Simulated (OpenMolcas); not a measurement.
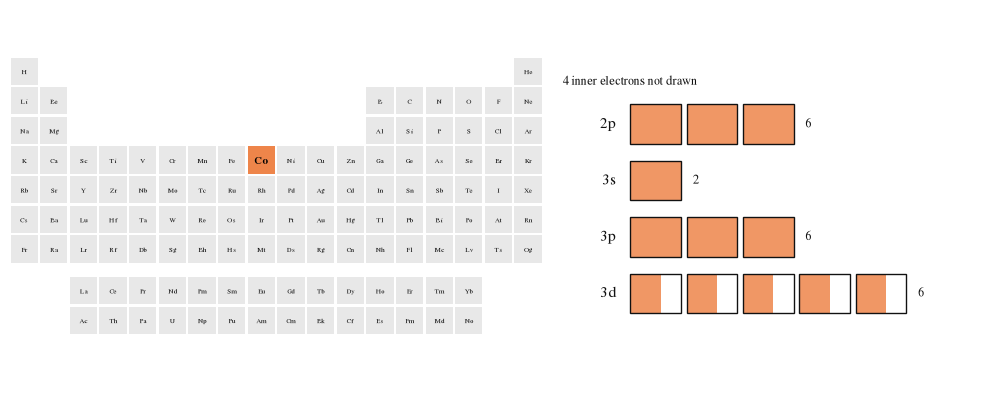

Fig. 1: Left, the place of cobalt in the periodic table; right, the outer shells of the leading configuration of the lowest level: a box for each of the 2l + 1 orbitals, shaded by the share of the shell that is filled, with the electron count at the right.

**Multiconfigurational calculation, with input and output: Co³⁺**

System: Co³⁺, among 6 point charges of −1 e at 2.23 Å, octahedron (Oh), whose field is part of the energies.
Method: state-averaged SS-CASPT2, IPEA shift 0.25, imaginary shift 0.1 hartree, closed shells 3s 3p correlated, active space 6 electrons in the shell 3d, basis ANO-RCC-VDZP, DKH2 scalar Hamiltonian, spin-orbit coupling by RASSI with atomic mean-field integrals (OpenMolcas).

## Summary

- outcome: converged; degenerate states are split by up to 429 cm⁻¹
- energy of the lowest spin-free term: −1394.42565 hartree
- energy of the lowest spin-orbit level: −1394.42827 hartree
- CASPT2 correlation energy: −0.3072 hartree
- largest spread among components of a term: 428.9 cm⁻¹
- lowest reference weight: 0.947
- hardware: 1 CPU thread, shared host
- wall time: 4.6 s

## Notes

The components of ³T1, which symmetry makes degenerate, are split by 429 cm⁻¹ in CASPT2, and those of 11 more by over 50 cm⁻¹. This is an artefact; the levels of such states rest on averages and are uncertain by about as much. To bear in mind: point charges lack covalency, field too small at true ligand charges; small active space favours high spin, ground spin may be wrong.

## Input file
```
&GATEWAY
Coord
1

Co 0.0 0.0 0.0
Basis=ANO-RCC-VDZP
Group=XYZ
NoMove
AngMom=0.0 0.0 0.0
AMFI
XField
3 Angstrom 0
2.230000 0.000000 0.000000 -1.000000
0.000000 2.230000 0.000000 -1.000000
0.000000 0.000000 2.230000 -1.000000
&SEWARD
&RASSCF
FileOrb=start.orb
Symmetry=1
Spin=5
nActEl=6 0 0
Inactive=3 6
Ras2=5 0
CIRoot=5 5 1
SDav=5
CIMx=300
Iter=120 100
PrWF=0.3
OrbListing=Nothing
MaxOrb=0
>>> COPY $Project.JobIph JOB001
&RASSCF
FileOrb=start.orb
Symmetry=1
Spin=3
nActEl=6 0 0
Inactive=3 6
Ras2=5 0
CIRoot=45 45 1
SDav=45
CIMx=300
Iter=120 100
PrWF=0.3
OrbListing=Nothing
MaxOrb=0
>>> COPY $Project.JobIph JOB002
&RASSCF
FileOrb=start.orb
Symmetry=1
Spin=1
nActEl=6 0 0
Inactive=3 6
Ras2=5 0
CIRoot=50 50 1
SDav=50
CIMx=300
Iter=120 100
PrWF=0.3
OrbListing=Nothing
MaxOrb=0
>>> COPY $Project.JobIph JOB003
&RASSI
NrOfJobIphs=3 5 45 50
1 2 3 4 5
1 2 3 4 5 6 7 8 9 10 11 12 13 14 15 16 17 18 19 20 21 22 23 24 25 26 27
28 29 30 31 32 33 34 35 36 37 38 39 40 41 42 43 44 45
1 2 3 4 5 6 7 8 9 10 11 12 13 14 15 16 17 18 19 20 21 22 23 24 25 26 27
28 29 30 31 32 33 34 35 36 37 38 39 40 41 42 43 44 45 46 47 48 49 50
IphNames
JOB001
JOB002
JOB003
EJob
SpinOrbit
DIPRint=1.0
SOCoupling=1000.0
Subsets=2
Property=9
'ANGMOM' 1 'ANGMOM' 2 'ANGMOM' 3 'MLTPL  1' 1 'MLTPL  1' 2 'MLTPL  1' 3
'AMFI' 1 'AMFI' 2 'AMFI' 3
SOProperty=3
'ANGMOM' 1 'ANGMOM' 2 'ANGMOM' 3
>>> COPY JOB001 $Project.JobIph
&CASPT2
Multistate=5 1 2 3 4 5
NoMult
Frozen=2 3
IPEA=0.25
Imaginary=0.1
MaxIter=60
WThr=0.0 0.3 0.05
PrWF=0.5
NoMix
>>> COPY JOB002 $Project.JobIph
&CASPT2
Multistate=45 1 2 3 4 5 6 7 8 9 10 11 12 13 14 15 16 17 18 19 20 21 22
23 24 25 26 27 28 29 30 31 32 33 34 35 36 37 38 39 40 41 42 43 44 45
NoMult
Frozen=2 3
IPEA=0.25
Imaginary=0.1
MaxIter=60
WThr=0.0 0.3 0.05
PrWF=0.5
NoMix
>>> COPY JOB003 $Project.JobIph
&CASPT2
Multistate=50 1 2 3 4 5 6 7 8 9 10 11 12 13 14 15 16 17 18 19 20 21 22
23 24 25 26 27 28 29 30 31 32 33 34 35 36 37 38 39 40 41 42 43 44 45 46
47 48 49 50
NoMult
Frozen=2 3
IPEA=0.25
Imaginary=0.1
MaxIter=60
WThr=0.0 0.3 0.05
PrWF=0.5
NoMix
```

The file start.orb holds starting orbitals from an earlier step. A driver script formed the levels outside the program, from RASSI's spin-orbit matrix and the CASPT2 energies (for multi-state variants, the effective Hamiltonian), averaged over the components of each term or state. The log and the time are those of the CASPT2 step.

## Log (extracts)
```
--- CASPT2 ---
Orbital specifications:
      -----------------------

      Symmetry species                           1   2
                                                ag  au
      Frozen orbitals                            2   3
      Inactive orbitals                          1   3
      Active orbitals                            5   0
      Secondary orbitals                         7  13
      Deleted orbitals                           0   0
      Number of basis functions                 15  19
Type of calculation                        SS-CASPT2
      Fock operator                              state-specific
      IPEA shift                                 0.25
      Real shift                                 0.00
      Imaginary shift                            0.10
      The input orbitals will be transformed to quasi-canonical
Reference energy:       -1394.1184285301
      E2 (Non-variational):      -0.3071455413
      Shift correction:          -0.0000780530
      E2 (Variational):          -0.3072235943
      Total energy:           -1394.4256521244
      Residual norm:              0.0000009216
      Reference weight:           0.95761
      Contributions to the CASPT2 correlation energy
      Active & Virtual Only:         -0.0924211576
      One Inactive Excited:          -0.1490246661
      Two Inactive Excited:          -0.0656997177
Reference energy:       -1394.1184285301
      E2 (Non-variational):      -0.3071444460
      Shift correction:          -0.0000780517
      E2 (Variational):          -0.3072224977
      Total energy:           -1394.4256510278
      Residual norm:              0.0000009206
      Reference weight:           0.95761
      Contributions to the CASPT2 correlation energy
      Active & Virtual Only:         -0.0924205046
      One Inactive Excited:          -0.1490241928
      Two Inactive Excited:          -0.0656997486
::    CASPT2 Root  1     Total energy:  -1394.42565212
::    CASPT2 Root  2     Total energy:  -1394.42565103
::    CASPT2 Root  3     Total energy:  -1394.42565146
::    CASPT2 Root  4     Total energy:  -1394.41949197
::    CASPT2 Root  5     Total energy:  -1394.41948993
--- CASPT2 ---
Orbital specifications:
      -----------------------

      Symmetry species                           1   2
                                                ag  au
      Frozen orbitals                            2   3
      Inactive orbitals                          1   3
      Active orbitals                            5   0
      Secondary orbitals                         7  13
      Deleted orbitals                           0   0
      Number of basis functions                 15  19
Type of calculation                        SS-CASPT2
      Fock operator                              state-specific
      IPEA shift                                 0.25
      Real shift                                 0.00
      Imaginary shift                            0.10
      The input orbitals will be transformed to quasi-canonical
Reference energy:       -1394.0028927226
      E2 (Non-variational):      -0.3117194910
      Shift correction:          -0.0000781419
      E2 (Variational):          -0.3117976329
      Total energy:           -1394.3146903555
      Residual norm:              0.0000002730
      Reference weight:           0.95699
      Contributions to the CASPT2 correlation energy
      Active & Virtual Only:         -0.0918206566
      One Inactive Excited:          -0.1595708774
      Two Inactive Excited:          -0.0603279570
Reference energy:       -1394.0028927226
      E2 (Non-variational):      -0.3116579140
      Shift correction:          -0.0000781538
      E2 (Variational):          -0.3117360678
      Total energy:           -1394.3146287905
      Residual norm:              0.0000002842
      Reference weight:           0.95701
      Contributions to the CASPT2 correlation energy
      Active & Virtual Only:         -0.0918156173
      One Inactive Excited:          -0.1595131321
      Two Inactive Excited:          -0.0603291645
::    CASPT2 Root  1     Total energy:  -1394.31469036
::    CASPT2 Root  2     Total energy:  -1394.31462879
::    CASPT2 Root  3     Total energy:  -1394.31471371
::    CASPT2 Root  4     Total energy:  -1394.31347363
::    CASPT2 Root  5     Total energy:  -1394.31327482
::    CASPT2 Root  6     Total energy:  -1394.31325310
::    CASPT2 Root  7     Total energy:  -1394.31125559
::    CASPT2 Root  8     Total energy:  -1394.31126476
::    CASPT2 Root  9     Total energy:  -1394.31128821
::    CASPT2 Root 10     Total energy:  -1394.31016541
::    CASPT2 Root 11     Total energy:  -1394.30986762
::    CASPT2 Root 12     Total energy:  -1394.31659095
::    CASPT2 Root 13     Total energy:  -1394.31659095
::    CASPT2 Root 14     Total energy:  -1394.31665437
::    CASPT2 Root 15     Total energy:  -1394.30472474
::    CASPT2 Root 16     Total energy:  -1394.30473236
::    CASPT2 Root 17     Total energy:  -1394.30474967
::    CASPT2 Root 18     Total energy:  -1394.30492227
::    CASPT2 Root 19     Total energy:  -1394.30485566
::    CASPT2 Root 20     Total energy:  -1394.30494911
::    CASPT2 Root 21     Total energy:  -1394.30348714
::    CASPT2 Root 22     Total energy:  -1394.28933448
::    CASPT2 Root 23     Total energy:  -1394.28931509
::    CASPT2 Root 24     Total energy:  -1394.28933214
::    CASPT2 Root 25     Total energy:  -1394.28580945
::    CASPT2 Root 26     Total energy:  -1394.28553477
::    CASPT2 Root 27     Total energy:  -1394.28436299
::    CASPT2 Root 28     Total energy:  -1394.28392338
::    CASPT2 Root 29     Total energy:  -1394.28392455
::    CASPT2 Root 30     Total energy:  -1394.28324868
--- CASPT2 ---
Orbital specifications:
      -----------------------

      Symmetry species                           1   2
                                                ag  au
      Frozen orbitals                            2   3
      Inactive orbitals                          1   3
      Active orbitals                            5   0
      Secondary orbitals                         7  13
      Deleted orbitals                           0   0
      Number of basis functions                 15  19
Type of calculation                        SS-CASPT2
      Fock operator                              state-specific
      IPEA shift                                 0.25
      Real shift                                 0.00
      Imaginary shift                            0.10
      The input orbitals will be transformed to quasi-canonical
Reference energy:       -1393.9474090496
      E2 (Non-variational):      -0.3090683340
      Shift correction:          -0.0000735187
      E2 (Variational):          -0.3091418527
      Total energy:           -1394.2565509023
      Residual norm:              0.0000001580
      Reference weight:           0.95832
      Contributions to the CASPT2 correlation energy
      Active & Virtual Only:         -0.0900800581
      One Inactive Excited:          -0.1598061624
      Two Inactive Excited:          -0.0591821135
Reference energy:       -1393.9456325361
      E2 (Non-variational):      -0.3121429026
      Shift correction:          -0.0000777824
      E2 (Variational):          -0.3122206850
      Total energy:           -1394.2578532211
      Residual norm:              0.0000002348
      Reference weight:           0.95713
      Contributions to the CASPT2 correlation energy
      Active & Virtual Only:         -0.0910280973
      One Inactive Excited:          -0.1628124887
      Two Inactive Excited:          -0.0583023166
::    CASPT2 Root  1     Total energy:  -1394.25655090
::    CASPT2 Root  2     Total energy:  -1394.25785322
::    CASPT2 Root  3     Total energy:  -1394.25764133
::    CASPT2 Root  4     Total energy:  -1394.25812342
::    CASPT2 Root  5     Total energy:  -1394.25652199
::    CASPT2 Root  6     Total energy:  -1394.25655442
::    CASPT2 Root  7     Total energy:  -1394.25656106
::    CASPT2 Root  8     Total energy:  -1394.25375883
::    CASPT2 Root  9     Total energy:  -1394.25297173
::    CASPT2 Root 10     Total energy:  -1394.25291463
::    CASPT2 Root 11     Total energy:  -1394.25180830
::    CASPT2 Root 12     Total energy:  -1394.25178704
::    CASPT2 Root 13     Total energy:  -1394.25177805
::    CASPT2 Root 14     Total energy:  -1394.25581564
::    CASPT2 Root 15     Total energy:  -1394.25387517
::    CASPT2 Root 16     Total energy:  -1394.25356281
::    CASPT2 Root 17     Total energy:  -1394.25330625
::    CASPT2 Root 18     Total energy:  -1394.25290514
::    CASPT2 Root 19     Total energy:  -1394.25271547
::    CASPT2 Root 20     Total energy:  -1394.24656202
::    CASPT2 Root 21     Total energy:  -1394.24663207
::    CASPT2 Root 22     Total energy:  -1394.24665186
::    CASPT2 Root 23     Total energy:  -1394.23140128
::    CASPT2 Root 24     Total energy:  -1394.22798794
::    CASPT2 Root 25     Total energy:  -1394.22793371
::    CASPT2 Root 26     Total energy:  -1394.22794602
::    CASPT2 Root 27     Total energy:  -1394.22196470
::    CASPT2 Root 28     Total energy:  -1394.22194792
::    CASPT2 Root 29     Total energy:  -1394.18622242
::    CASPT2 Root 30     Total energy:  -1394.18405919
```

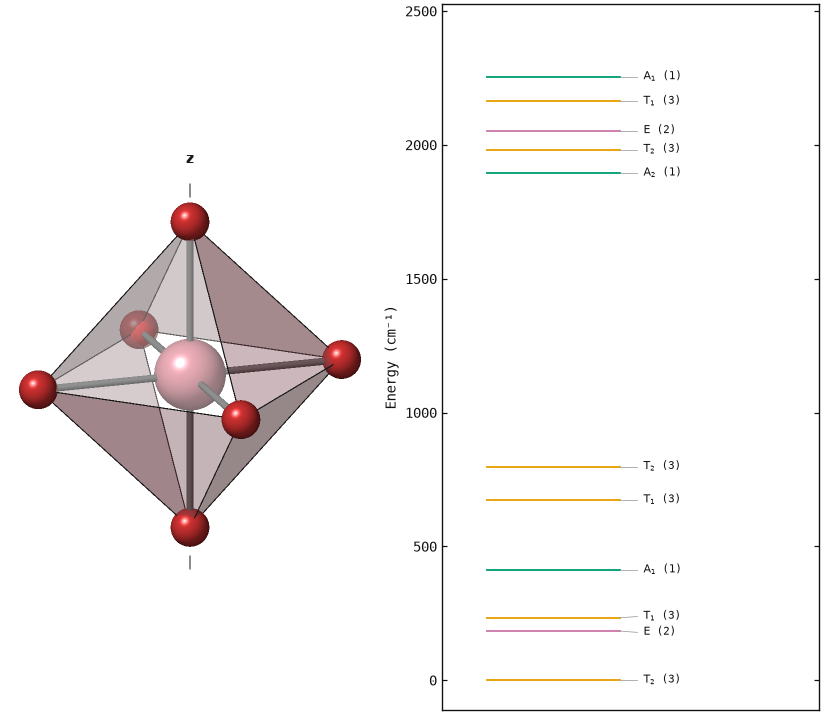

Fig. 2: Co³⁺ (3d⁶) among 6 point charges of −1 e at 2.23 Å, arranged as: octahedron (Oh), with its levels. Labels give the representation in O, Td, D4 or D3 as the site allows (double group for half-integer spin) where it could be assigned and, in brackets, the degeneracy; spin-free states, where drawn, share the zero of the spin-orbit levels. The ground level is T₂, 3-fold degenerate, 100 % from states of spin multiplicity 5. The next level lies at 184 cm⁻¹ (E).
